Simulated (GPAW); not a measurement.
# Quasiparticle gap of MoSe2 (P6_3/mmc) in GPAW, part 2 of 2

Wanted: ground state, empty states, screening and self-energy for MoSe2 (P6_3/mmc).

GPAW 26.7.0; PBE and many-body steps on it, plane waves. Known limits of the many-body steps: not at the basis limit; no spin-orbit coupling; coarse k mesh.

So far. Step 3 (Bands along the symmetry lines): The gap is 0.869 eV, as in the run before at this level. Step 4 (Empty states on the mesh, 6×6×1 mesh, 785 bands): On this mesh the gap is 0.869 eV.

The database entry behind the starting cell has ideal inner coordinates that were not refined, so it need not match the best structure at ambient conditions.

**5. Screening and self-energy, 6×6×1 mesh, 360 bands, screening to 120 eV**

G0W0 replaces the xc potential by the self-energy, built once from these orbitals. Only a window of levels is corrected, while the sums run over the empty bands that the input names.

This step: G0W0 on PBE, plane waves, PAW.

The input, run.py:

```python
import json
import numpy as np
from gpaw.mpi import world
from gpaw.response.g0w0 import G0W0

gw = G0W0('full.gpw',
    filename='gw',
    kpts=[0, 4],
    bands=(24, 28),
    ecut=120,
    nbands=360,
    integrate_gamma='WS',
    ppa=True)
gw.calculate()
res = {mode: {k: v for k, v in r.items() if k != 'sigma_eskwn'}
       for mode, r in gw.all_results.items()}

if world.rank == 0:
    with open('result.json', 'w') as f:
        json.dump(res, f, default=lambda x: x.tolist())
```

Command:

```
$ mpirun -n 4 gpaw python run.py
```

Numbers of over 12 decimals in the logs are rounded to 6 here.

The log of the run:

```text
Using integrator: PointIntegrator
FrequencyGridDescriptor(from 0.000+0.000j to 0.000+27.211j eV, 2 points)
Nonperiodic BCs:  [False False False]
Using integrator: PointIntegrator
FrequencyGridDescriptor(from 0.000+0.000j to 0.000+27.211j eV, 2 points)
Nonperiodic BCs:  [False False False]
  ___  _ _ _
 |   || | | |
 | | || | | |
 |__ ||_____|
 |___|

BZ k-points: Symmetries present (total): 12

  [... matrices ...]
36 k-points: 6 x 6 x 1 Monkhorst-Pack grid + [1/12,1/12,0.000000]
7 k-points in the irreducible part of the Brillouin zone
       k-points in crystal coordinates                weights
   0:     0.00000000    0.00000000    0.00000000          1/36
   1:     0.16666667    0.00000000    0.00000000          6/36
   2:     0.33333333   -0.16666667    0.00000000          6/36
   3:     0.33333333    0.00000000    0.00000000          6/36
   4:     0.33333333    0.33333333    0.00000000          2/36
   5:     0.50000000    0.33333333    0.00000000         12/36
   6:     0.50000000    0.50000000    0.00000000          3/36

Distributing spins, k-points and bands (1 x 2 x 4) over 4 processes
Number of blocks: 1

Quasi particle states:
k-points (IBZ indices): [0, 4]
Band range: (24, 28)
  [... matrices ...]
Computational parameters:
Plane wave cut-off: 120 eV
Number of bands: 360
Coulomb cutoff: None
Broadening: 0.1 eV

fxc modes: GW
Kernel: RPA
Using Godby-Needs plasmon-pole approximation:
  Fitting energy: i*E0, E0 = 1.000 Hartree
Summing all q:

Calculating screened Coulomb potential
No Coulomb truncation
FrequencyGridDescriptor(from 0.000+0.000j to 0.000+27.211j eV, 2 points)
Removing empty qpoint cache files...

Calculating chi0 body with:
    Ground state adapter containing:
    Number of spins: 1
    Number of kpoints: 36
    Number of irreducible kpoints: 7
    Number of completely occupied states: 26
    Number of partially occupied states: 26
    Occupied states memory: 8.2265625 M / cpu

    Linear response parametrization:
    q_c: [1.3877787807814457e-17, 1.3877787807814457e-17, 0.0]
    Number of frequency points: 2
    Planewave cutoff: 120.0
    Number of bands: 360
    Number of planewaves: 341
    Broadening (eta): 1e-06
    comm.size: 4
    kncomm.size: 4
    blockcomm.size: 1

    Memory estimate of potentially large arrays:
        chi0_wGG: 3.548615 M / cpu
Integrating chi0 body.

Symmetries of q_c:
    Direct symmetries (Uq -> q): 12
    Indirect symmetries (TUq -> q): 0
In total 12 allowed symmetries.

  [... matrices ...]
7 groups of equivalent kpoints. 80.555556% reduction.

Integral kind: response function
Integrating chi0 head and wings.

Symmetries of q_c:
    Direct symmetries (Uq -> q): 12
    Indirect symmetries (TUq -> q): 0
In total 12 allowed symmetries.

  [... matrices ...]
7 groups of equivalent kpoints. 80.555556% reduction.

Integral kind: response function wings

Calculating chi0 body with:
    Ground state adapter containing:
    Number of spins: 1
    Number of kpoints: 36
    Number of irreducible kpoints: 7
    Number of completely occupied states: 26
    Number of partially occupied states: 26
[... the further q-points ...]

Results:
f:      Occupation numbers
eps:     KS-eigenvalues [eV]
vxc:     KS vxc [eV]
exx:     Exact exchange [eV]
sigma:   Self-energies [eV]
dsigma:  Self-energy derivatives
Z:       Renormalization factors
qp:      QP-energies [eV]

k-point 0 (0): (0.000, 0.000, 0.000)                GW
band       f     eps     vxc     exx   sigma  dsigma       Z      qp
                                                                   GW
  24   1.000   7.571 -15.830 -17.943   1.636  -0.262   0.793   7.192
  25   1.000   8.447 -19.227 -19.626   0.816  -0.286   0.778   8.771
  26   0.000  10.848 -18.266 -13.870  -3.606  -0.271   0.787  11.470
  27   0.000  10.848 -18.266 -13.870  -3.606  -0.271   0.787  11.470

k-point 1 (4): (0.333, 0.333, 0.000)                GW
band       f     eps     vxc     exx   sigma  dsigma       Z      qp
                                                                   GW
  24   1.000   7.784 -18.453 -18.791   0.778  -0.289   0.776   8.126
  25   1.000   7.955 -19.052 -19.298   0.749  -0.290   0.775   8.345
  26   0.000   9.315 -20.344 -16.059  -3.096  -0.295   0.772  10.234
  27   0.000   9.315 -20.344 -16.059  -3.096  -0.295   0.772  10.234
```

Wall time 4 min (4 MPI ranks of Arm Neoverse V1, shared host); peak memory 2.1 GiB; 16 min of CPU time.

This step gave:

| Quantity | Value |
| --- | --- |
| G0W0 gap on the points computed | 1.463 eV |
| least direct G0W0 gap on the computed points | 1.889 eV |
| Z at the valence top | 0.7778 |
| Z at the conduction bottom | 0.7722 |
| starting gap on the mesh | 0.8685 eV |
| k of the valence top | 0, 0, 0 |
| k of the conduction bottom | 0.3333, 0.3333, 0 |

The gap on the mesh goes from 0.87 eV to 1.46 eV, a correction of +0.59 eV.

Limits: finite bands, cutoff and mesh; no spin-orbit coupling; coarse k mesh. v1 is the top filled band, c1 the lowest empty one. The levels before and after the correction (eV, zero at the valence-band top of each column):

|  | conduction bottom | valence top |
| --- | --- | --- |
| Kohn-Sham | 0.87 | 0.00 |
| G0W0 | 1.46 | 0.00 |

|  | level | energy (eV) |
| --- | --- | --- |
| Kohn-Sham | Γ v2 | -0.876 |
| Kohn-Sham | Γ v1 | 0.000 |
| Kohn-Sham | Γ c1-c2 | 2.401 |
| Kohn-Sham | (0.333 0.333 0) v2 | -0.662 |
| Kohn-Sham | (0.333 0.333 0) v1 | -0.492 |
| Kohn-Sham | (0.333 0.333 0) c1-c2 | 0.869 |
| G0W0 | Γ v2 | -1.579 |
| G0W0 | Γ v1 | 0.000 |
| G0W0 | Γ c1-c2 | 2.699 |
| G0W0 | (0.333 0.333 0) v2 | -0.645 |
| G0W0 | (0.333 0.333 0) v1 | -0.426 |
| G0W0 | (0.333 0.333 0) c1-c2 | 1.463 |

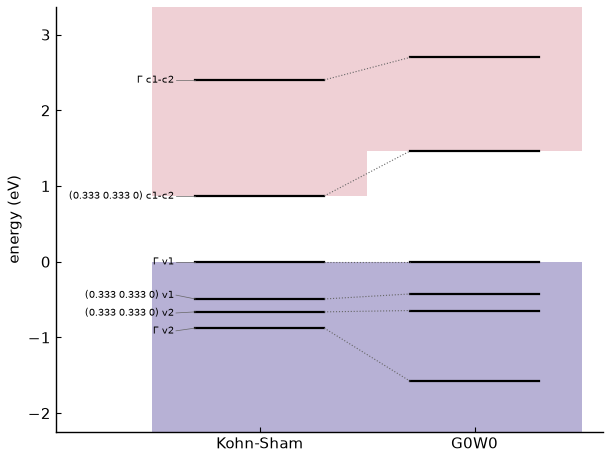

Levels before and after the correction. Shaded: valence and conduction bands.

**6. Where the time went**

Times are wall times on 4 MPI ranks of Arm Neoverse V1, shared host, good to a factor of about two.

| step | time | share | memory (GiB) |
| --- | --- | --- | --- |
| ground state | 17 s | 5 % | 0.79 |
| bands along the symmetry lines | 36 s | 11 % | 0.94 |
| empty states on the mesh | 46 s | 14 % | 2.8 |
| screening and self-energy | 4 min | 71 % | 2.1 |

**7. What came out**

```
PBE gap              : 0.87 eV, indirect
G0W0 gap on the mesh : 1.46 eV
GW settings          : 6×6×1 mesh, 360 bands, screening to 120 eV, Godby-Needs plasmon pole
known limits         : not at the basis limit; no spin-orbit coupling; coarse k mesh
```

In words: G0W0 moves the gap on the mesh from 0.87 eV to 1.46 eV (+0.59 eV), with Z of 0.78 and 0.77 at the edges. Only 2 of the mesh's irreducible points were corrected, so a valley elsewhere could overtake. The dearest step here is «screening and self-energy». Bands and cutoff are finite, so the gap is not at the basis limit. The miss can reach some tenths of an eV and take either sign; the mesh is an error of its own. These stock PAW sets were not made for GW; the filled d or f shell of Se lies in the frozen core, which bears on start and correction. In the G0W0 run levels were corrected at 2 k points alone, so a gap called «on the mesh» is the least over those, and an edge elsewhere would be missed. The 6×6×1 mesh is coarse for this cell, which bears on the long-range parts of exchange and screening. The many-body steps are scalar-relativistic: spin-orbit coupling is not in them.

[Paths, hosts, dates, memory and timing lines, banners, echoed tables and standing remarks are left out of the program output.]

[Logs are printed without paths, hosts, clocks, repeated set-up lines and the standing remarks that a program may print on its own settings, such as how far it seeks lower states.]

[Runs of the session that timed out or met a known fault of the program may be left out.]

[Hosts, paths, dates, database ids (printed as entryN), source tags and the programs' standing remarks are cut or masked in the printed files.]
